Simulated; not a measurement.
# GaN (P6_3mc): La_Ga, q = +1, part 2 of 2

Wanted: the geometry of La_Ga at charge +1 in GaN (P6_3mc), and the states that it brings. We take a cell of 72 host atoms with 1 Ga taken out and 1 La put in.

Plane-wave PAW DFT, r2SCAN; relaxation and single points of a defect supercell at fixed charge in a uniform background.

So far: The starting structure; Relaxing the atoms, r2SCAN.

### Step 2. Relaxing the atoms, r2SCAN (continued)

Level of this step: plane-wave PAW DFT, r2SCAN; relaxation of all atoms of a defect supercell at fixed charge in a uniform background; PAW set soft_1.

The steps of the relaxation:

```csv
step,energy less that of the first step (eV),largest force component (eV/Å)
1,0.0000,9.2315
2,-5.5858,4.0020
3,-7.5353,0.9708
4,-7.5890,0.5744
5,-7.6598,0.1870
6,-7.6660,0.0646
7,-7.6433,0.5059
8,-7.6712,0.0399
9,-7.6723,0.0520
10,-7.6729,0.0143
11,-7.6729,0.0143
```

Relaxation step 7 was tried and not accepted.

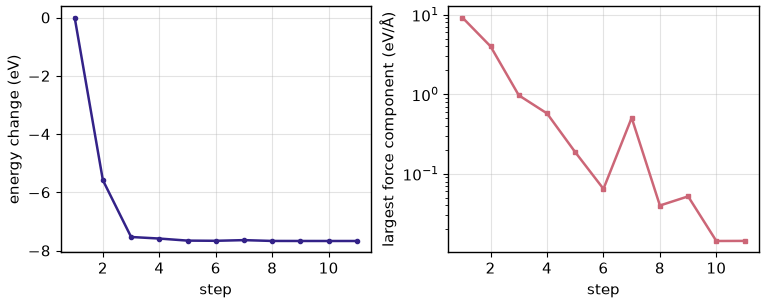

Energy and largest force along the relaxation.

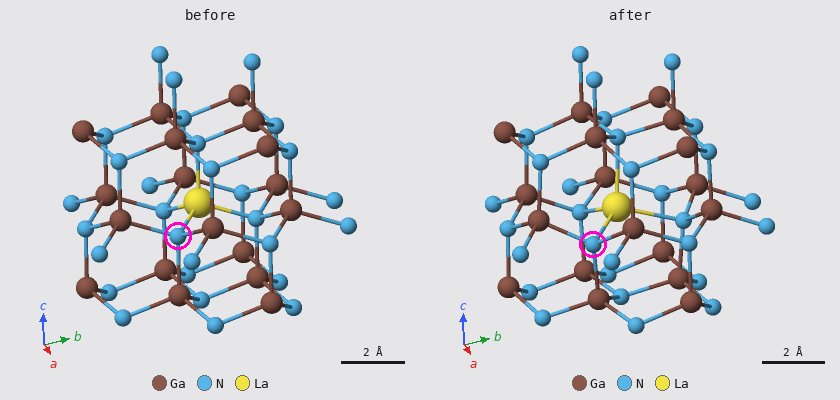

Before and after: the atoms that start within 5 Å of the centre. N35, which moves most, is ringed if it is among them.

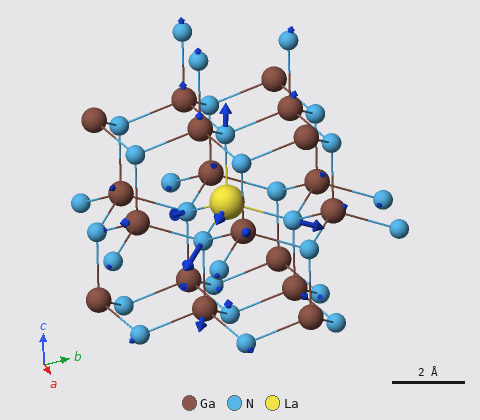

Displacements in the relaxation from the typed sites near the centre, exaggerated, the mean shift taken out; the longest in the cell stands for 0.48 Å.

The atoms that moved most (Å, from the sites as typed, ahead of the random displacement, the mean shift of all atoms taken out):

```csv
atom,dx,dy,dz,length
N35,0.395,-0.225,-0.158,0.481
N11,-0.249,-0.108,-0.093,0.287
N43,-0.031,0.257,-0.089,0.274
N40,-0.018,0.012,0.251,0.252
La34,0.129,-0.085,-0.097,0.183
Ga33,0.092,-0.052,-0.128,0.166
Ga58,0.114,0.008,0.018,0.116
Ga26,0.052,-0.101,0.018,0.115
```

The largest force component ends at 0.0143 eV/Å, within the tolerance of 0.02 eV/Å. The energy fell by 7.67 eV, counted from the randomly displaced start.

Neighbours of La34 at the end:

```csv
atom,distance (Å)
N35,2.249
N11,2.274
N43,2.275
N40,2.308
N36,3.043
Ga26,3.161
Ga58,3.172
Ga33,3.175
Ga2,3.235
```

### Step 3. Single point

Defect states can disperse in a cell of this size, so the energy is taken again at a 2×2×2 shifted mesh, on the relaxed structure. This run also reports how far each state near the gap is spread, and the spin density at the nuclei.

The sampling is now a 2×2×2 shifted mesh.

Input file qp1_M1.point/input.yaml:

```yaml
crystal:
  checkpoint: "../qp1_M1.relax.run"
  host: checkpoint
total_charge: 1
basis:
  ecutwfc: 500
  xc_grid: 2
hamiltonian:
  xc: r2scan
  pseudopotentials: { kind: paw, paw: { folder: soft_1 } }
kpoints:
  mp_grid: { grid: [2, 2, 2], shift: [0.5, 0.5, 0.5] }
magnetization:
  spin_polarized: true
  initial_magnetization: 1
  spin_locking: { lock_magnetization: hard }
scf:
  occupations: { method: fermi_dirac, width: 0.01 }
  max_iter: 100
output:
  forces: true
  eigenvalues: true
  charged_corrections:
    epsilon: [5.83, 5.83, 6.02]
    static_epsilon: [10.1, 10.1, 11.19]
    defect_position: [0.444444, 0.555556, 0.499553]
  eigenstates: { localisation: true }
  populations: true
  efg: {}
checkpoint:
  read: "../qp1_M1.relax.run"
  write: "../qp1_M1.point.run"
  compress: false
  write_wavefunctions: false
  write_every: 100000
```

On the command line:

```
> dft run input.yaml --threads 4 --pin off --max-ram 15073MiB --backend cpu --events-out ev --progress --plain --runs-dir out
```

Numbers of over 12 decimals in the logs are rounded to 6 here.

The log of the run:

```text
[...]
crystal.checkpoint: the structure is that of <dir>, a `relax` run, at its step 11: its result, under r2scan at a charge of 1 e; 72 atoms read, 0 with a starting moment; crystal.structure_sha256 for this input is
La: projections on atomic orbitals take those of the free atom [Kr 4d10] 4f0 5s2 5p6 5d1 6s2, of charge +0.00 (hamiltonian.pseudopotentials.projection_atoms); the dataset's partial waves leave at most 1.9e-5 of an orbital's norm unspanned inside its sphere
La: output.efg is read without spin–orbit coupling, which moves field gradients at and beside such atoms by some per cent and up to a factor of two; PAW files take it under magnetization.noncollinear and magnetization.spin_orbit
[...]
Crystal: 72 atoms, lattice volume = 818.845 Å³
Basis set: ecut = 500 eV, 20899 PW (Γ), exchange–correlation on 144×144×160 points (8 copies of the dense FFT grid, shifted against one another)
Bands: 395, of which v1, the nominal top of the filled ones, is band 323 counted from 1 (322 counted from 0)
Symmetry: 1 space group operations
[...]
k-points: 4 of 8 (time reversal used)
[...]
Stability of the state it starts from, as read at its close in the collinear treatment: not read, because the mixer in use, unlike msr1, does not test its closes by its own steps (another_mixer); its run was given moments
Starting moments: Σ|m| = 1 μB on 72 of 72 sites; this step starts from the density that it was given
[...]
SCF iter  13: F=-152833.672721 eV  HF=-152833.672721 eV  |F-HF|=7.57e-10  |Δ(HF+E_count)|=   2.24e-8  Δρ=7.58e-7 (↑6.07e-7 ↓7.58e-7)  dr2=8.11e-9  dr2_τ=1.00e-10  dr2_m=4.20e-10  M=1.000 μB ∫|m|=1.179 μB  ethr=7.06e-12  ⟨swp⟩=3.0  Hψ=8348  notcnv=0
SCF 1 converged in 13 iterations: F = -152833.672721 eV  dr2 = 8.11e-9
[...]
this state was not tested for a lower state beside it, because the mixer in use, unlike msr1, does not test its closes by its own steps (another_mixer; see scf.mixing.algorithm and scf.lower_state_search)
SCF converged after 13 iterations
Magnetization: 1.0000 μB (323.0000 up, 322.0000 down)
Absolute magnetization: 1.1801 μB (∫|ρ↑−ρ↓|, with the PAW one-centre terms)
[...]
Per-site moments (μB) at R_I (Å): [(-2.446906975301291e-5, 0.798353), (0.00140213, 0.786568), (0.00150251, 0.801247), [... 69 left out ...]
Free energy (F): -152833.672721 eV
[...]
Internal energy: -152833.672708 eV  (E = F + TS)
E sigma→0 (E₀):  -152833.672714 eV
Entropy (-TS):   -0.000013 eV (-0.000 meV/atom)
Fermi energy:    9.777945 (↑ 11.300650, ↓ 9.777913) eV
[...]
--- Forces (eV/Å), atoms counted from 1 ---
  atom   1  Ga    -0.03026559    -0.00030511     0.00593579
  atom   2  Ga    -0.07429411     0.08247722    -0.07270654
  [... 7 atoms left out ...]
  atom  10  Ga     0.05800891    -0.01166293    -0.00944124
  atom  11  N      0.13408265    -0.02149308    -0.00203623
  [... 22 atoms left out ...]
  atom  34  La    -0.24291370     0.12496466     0.14224678
  atom  35  N      0.15576994    -0.07729626    -0.13267621
  atom  36  N      0.01772568     0.00018157    -0.00278890
  [... 3 atoms left out ...]
  atom  40  N     -0.03619096     0.00863044     0.07303597
  [... 1 atom left out ...]
  atom  42  Ga     0.03431909    -0.05076279     0.00054060
  atom  43  N      0.09390911    -0.10631357    -0.00974442
  [... 22 atoms left out ...]
  atom  66  Ga    -0.08741722     0.04584920    -0.06864968
  [... 6 atoms left out ...]
  max |Σ_I F_I| component: 6.59e-3 eV/Å
--- PAW observables at the nuclei: V_zz in 10²¹ V/m², potentials from the cell's mean, atoms counted from 1 ---
  [... 2 lines on atoms farther from the defect left out ...]
  atom   2  Ga V_zz =    -2.798921   η = 0.1152   by run symmetry: allowed
            electrostatic potential = -4135.644443 V   contact ρ = 191345.130026 e/Å³   contact ρ_s (e/Å³): all electrons -0.162415, valence -0.161207
  [... 14 lines on atoms farther from the defect left out ...]
  atom  10  Ga V_zz =    -2.503803   η = 0.0554   by run symmetry: allowed
[...]
atom  11  N  V_zz =    -3.856018   η = 0.0688   by run symmetry: allowed
[...]
atom  34  La V_zz =    +9.369063   η = 0.9418   by run symmetry: allowed
[...]
atom  35  N  V_zz =    +1.200659   η = 0.2231   by run symmetry: allowed
[...]
atom  36  N  V_zz =    +0.640609   η = 0.4667   by run symmetry: allowed
[...]
atom  40  N  V_zz =    -4.869858   η = 0.1238   by run symmetry: allowed
[...]
atom  42  Ga V_zz =    -2.401842   η = 0.1569   by run symmetry: allowed
[...]
atom  43  N  V_zz =    -4.095687   η = 0.0623   by run symmetry: allowed
[...]
atom  66  Ga V_zz =    -2.600907   η = 0.2433   by run symmetry: allowed
[...]
F Makov-Payne    = n/a  (the rows are of the electrons' constant alone; dft place-levels tells what screens the charge)
[...]
--- Band table (eV; the first three rows and the last of 8) ---
[...]
[... further k-points left out ...]
--- Löwdin populations: 72 sites ---
  site symbol       q [e]    m [muB]
     0     Ga     12.1365    -0.0005
     1     Ga     12.1533    -0.0039
  [... 7 atoms left out ...]
     9     Ga     12.1485    -0.0042
    10      N      5.6936     0.1337
  [... 22 atoms left out ...]
    33     La     10.3056     0.0800
    34      N      5.6069     0.4128
    35      N      5.7885     0.0212
  [... 3 atoms left out ...]
    39      N      5.7318     0.0495
  [... 1 atom left out ...]
    41     Ga     12.1484    -0.0034
    42      N      5.6987     0.1164
  [... 22 atoms left out ...]
    65     Ga     12.1531    -0.0033
  [... 6 atoms left out ...]
  spilling = 0.001725 (of n_electrons = 645.000000)
```

It took 8.8 min on 4 threads of Arm Neoverse V1, shared host; peak memory 8.1 GiB; 33 min of CPU time.

Under r2SCAN at a 2×2×2 shifted mesh the largest force component on this structure is 0.24 eV/Å, so it isn't at rest in these settings.

From eigenstates.tsv, first k-point; energies on the run's zero. The participation number counts the atoms that a state is spread over, of 72; bands count from 0.

```csv
spin,band,energy (eV),occupation,participation,largest share on,share
down,316,9.151,1.00,43.6,N32,0.04
down,317,9.233,1.00,38.0,N40,0.06
down,318,9.355,1.00,23.2,N40,0.16
down,319,9.425,1.00,28.8,N11,0.11
down,320,9.479,1.00,38.2,N40,0.08
down,321,9.557,1.00,13.9,N43,0.18
down,322,10.038,0.00,7.6,N35,0.29
down,323,13.588,0.00,53.0,La34,0.07
down,324,14.155,0.00,14.0,La34,0.24
down,325,14.217,0.00,9.9,La34,0.30
down,326,14.406,0.00,25.5,La34,0.16
up,317,9.141,1.00,40.8,N11,0.06
up,318,9.215,1.00,33.7,N43,0.09
up,319,9.303,1.00,24.4,N40,0.13
up,320,9.432,1.00,40.7,N43,0.06
up,321,9.450,1.00,28.0,N40,0.14
up,322,9.544,1.00,13.1,N11,0.16
up,323,13.563,0.00,50.8,La34,0.08
up,324,14.127,0.00,13.6,La34,0.25
up,325,14.190,0.00,9.6,La34,0.31
up,326,14.381,0.00,20.3,La34,0.19
up,327,14.447,0.00,10.7,La34,0.29
```

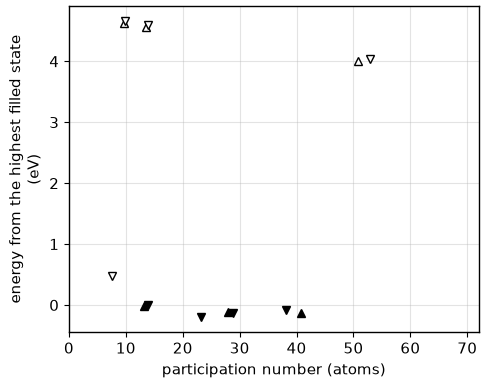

States next to the filling edge at the first k-point: energy against spread. Filled marks are occupied, open marks empty; triangles up and down are the spins.

Under r2SCAN at the first k-point of a 2×2×2 shifted mesh, the highest filled state is spin down, spread over 14 of 72 atoms, and the lowest empty one, 0.48 eV above it, is spin down, spread over 8 of 72 atoms.

Valence electrons by atom (Löwdin), nearest atoms first, with the excess over far atoms of the same element, which can also hold differences between inequivalent host sites (the log counts sites from 0):

```csv
atom,distance from the centre (Å),electrons,excess
La34,0.19,10.306,-
N40,2.20,5.732,-0.080
N43,2.22,5.699,-0.113
N11,2.23,5.694,-0.118
N35,2.43,5.607,-0.205
N36,3.14,5.789,-0.023
Ga10,3.23,12.149,0.014
Ga42,3.23,12.148,0.014
```

The largest moments in the atoms' spheres: N35 0.32, N11 0.10, N43 0.09, N59 0.06, N27 0.05, La34 0.04 μB.

Isotropic hyperfine couplings from the contact spin densities (Fermi contact term with core polarisation, no dipolar part), the largest:

```csv
atom,isotope,distance from the centre (Å),contact spin density (e/Å³),A (MHz)
Ga26,69Ga,3.30,-0.408,-65.1
Ga58,69Ga,3.30,-0.407,-64.9
Ga33,69Ga,3.35,-0.337,-53.7
Ga2,69Ga,3.23,-0.162,-25.9
Ga66,69Ga,3.23,-0.140,-22.3
N35,14N,2.43,0.463,22.2
Ga9,69Ga,3.27,-0.139,-22.1
Ga10,69Ga,3.23,-0.136,-21.7
Ga50,69Ga,5.51,-0.134,-21.4
Ga41,69Ga,3.27,-0.120,-19.2
```

From the caveats of place-levels on the r2SCAN run of this state at a 2×2×2 shifted mesh, each cut to its opening words:

- charge +1 (1 μB): a band-filling correction moves a carrier to the host's band edge, which changes its energy by -0.008 eV
- charge +1 (1 μB): its displacements don't fall off away from the defect: farther atoms stand 0.021 Å off the host's places
- charge +1 (1 μB): flagged: stability check not made

### Step 4. What came out

| Quantity | Value |
| --- | --- |
| charge | +1 |
| total moment | 1.00 μB, locked in the input |
| energy gained in the first finished relaxation of this state as set up | 7.67 eV, from the randomly displaced start |
| largest displacement from the ideal sites | 0.48 Å |
| neighbours of La34 | N 2.25, N 2.27, N 2.27, N 2.31, N 3.04, Ga 3.16, Ga 3.17, Ga 3.17 Å |
| move of La34 off its site | 0.18 Å |
| highest filled state at the first k-point | spin down, spread over 14 of 72 atoms |
| lowest empty state at the first k-point | 0.48 eV above it, spin down, spread over 8 of 72 atoms |
| largest moment in an atom's sphere | 0.32 μB on N35 |

At charge +1 the cell relaxes by 7.67 eV from its start (a figure that depends in part on that start) in its first finished relaxation; after the last one (r2SCAN) atoms stand up to 0.48 Å from the ideal sites; at the first k-point the highest filled state is spread over 14 of 72 atoms and the lowest empty one lies 0.48 eV above it. place-levels (r2SCAN) holds charge +1 at 1 μB, and puts (+1/0) at -0.12 eV (with band filling) above the valence top, with a gap of 2.35 eV. The energy fell by 7.673 eV from the randomly displaced start; against the sites as typed, N35 ends farthest off, by 0.48 Å, once the mean shift is taken out. Against a neutral run at the same places, place-levels reads the difference in charge as narrow (1.29 Å where it is widest against the cell, wide from 1.43 Å); the carrier so read can be that of either run. Under r2SCAN at a 2×2×2 shifted mesh, the place-levels run that reads this state adds a band-filling term of -0.01 eV, which it does where it finds carriers beyond a band edge of the host. Keep in mind: r2SCAN makes the gap too small and tends to spread out bound carriers; spin–orbit coupling, which can matter with heavy atoms, is left out; force components of up to 0.24 eV/Å remain in a run at the final settings.

[Logs are printed without paths, hosts, clocks, repeated set-up lines and the standing remarks that a program may print on its own settings, such as how far it seeks lower states.]

[Hosts, paths, dates, database ids (printed as entryN), source tags and the programs' standing remarks are cut or masked in the printed files.]

[A defect's name tells the site on which it was built; relaxed atoms can leave that site.]

[For some hosts the program warned that the k-mesh of the response run may be too coarse for force constants and the static dielectric constant; such warnings are not shown here.]
